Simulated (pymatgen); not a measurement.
# CaCo₄Cu₃O₁₂ seen with X-rays and with neutrons

CaCo₄Cu₃O₁₂ in the cubic space group Im3̄; a = 7.259 Å (computed by DFT). The two patterns below are simulations from the same structure, for Mo Kα₁ radiation (0.7093 Å) and neutrons of 1.622 Å (without magnetic scattering). The axis d doesn’t depend on the wavelength, so lines of the same planes stand at the same place.

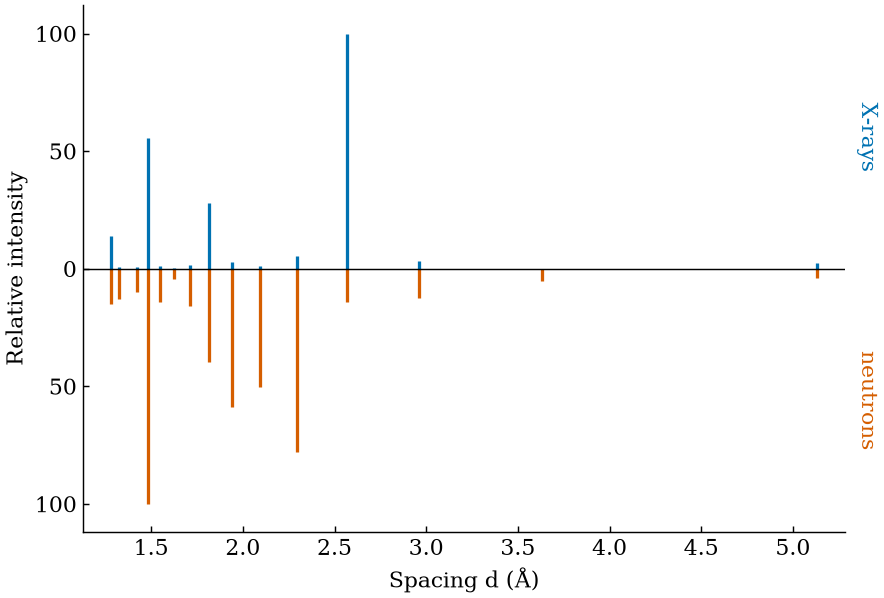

In the range that both cover, (220) (d = 2.566 Å) is the strongest line with X-rays and (422) (d = 1.482 Å) with neutrons. (310) goes from 6 % with X-rays to 78 % with neutrons. (220) goes from 100 % with X-rays to 14 % with neutrons. X-rays scatter from electrons, so Cu with 29 of them outweighs O with 8, and the atoms' scattering falls off towards small d. Neutrons scatter from nuclei, without such a fall-off, and with scattering lengths that have nothing to do with the number of electrons: 7.7 fm for Cu, 2.5 fm for Co, 4.7 fm for Ca and 5.8 fm for O. Both patterns are scaled to their strongest line in the range shown; lines under about 0.5 % are missing. Whether CaCo₄Cu₃O₁₂ takes this structure at room conditions isn't tested here.

Measured cost of the runs behind these results (pymatgen, CaCo4Cu3O12), all on 1 thread of Arm Neoverse V2, shared host:

| run | wall time |
| --- | --- |
| X-ray powder pattern | 1.3 s |
| neutron powder pattern | 1.3 s |
